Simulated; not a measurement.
# SrC₂: crystal structure

SrC₂ (space group Cmce, No. 64), a = 5.618 Å, b = 6.640 Å and c = 5.708 Å. This is the relaxed structure, by LDA.

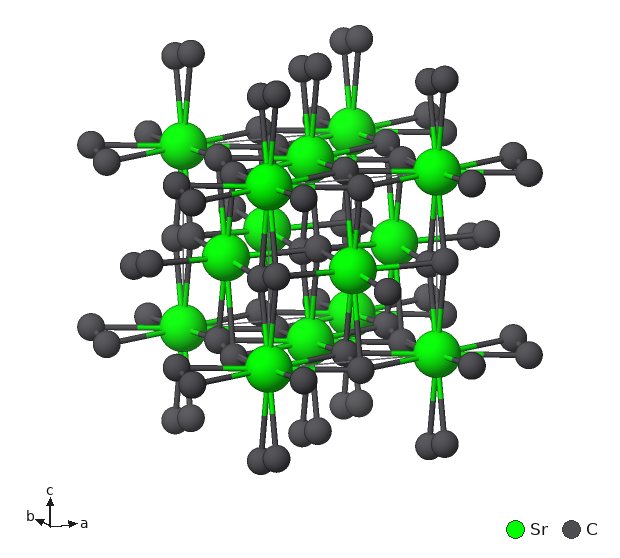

Atoms beyond the cell are drawn where they complete the neighbours of those inside.

**How many C atoms surround each Sr, and how far away?** Ten C, eight at 2.72–2.88 Å and two at 3.07 Å.

**And seen from C: to which atoms is it bound?** To one C and five Sr.

Run time: 22 s on 4 threads of Arm Neoverse V2, shared host (cell relaxation, LDA, SrC2, 6 atoms, k-mesh 6×6×6, cutoff 420 eV).
